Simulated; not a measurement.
# Unstable phonons of NaMgF₃

NaMgF₃ in the cubic space group Pm3̄m; a = 3.908 Å. Frequencies computed with PBEsol by linear response on a 4 × 4 × 4 mesh of wavevectors (a plane-wave cutoff of 420 eV and 8 × 8 × 8 k-points), at the computed lattice constants.

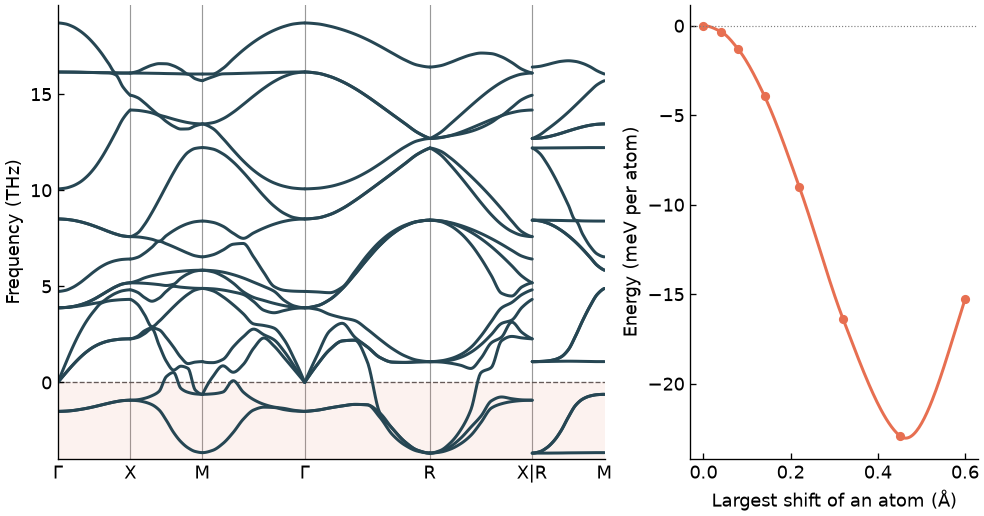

Imaginary frequencies are drawn below zero, as usual. Three branches dip below zero; the softest mode has 3.68i THz, at R. A static lattice of this kind isn't a minimum of the energy with PBEsol: displacing the atoms along the softest mode lowers it. In it F has 100 % of the kinetic energy. The right-hand panel shows the energy as the atoms are moved along this pattern in the fixed cell: it falls to −22.9 meV per atom at a shift of about 0.45 Å and then rises again, one side of a double well. Interpolated over the whole Brillouin zone, roughly 14 % of the modes are imaginary.

The run (DFPT phonons, PBEsol, NaMgF3, 5 atoms, k-mesh 8×8×8, cutoff 420 eV, q-mesh 4×4×4) took 5.6 min on 4 threads of Intel Xeon Platinum 8488C (Sapphire Rapids), shared host.
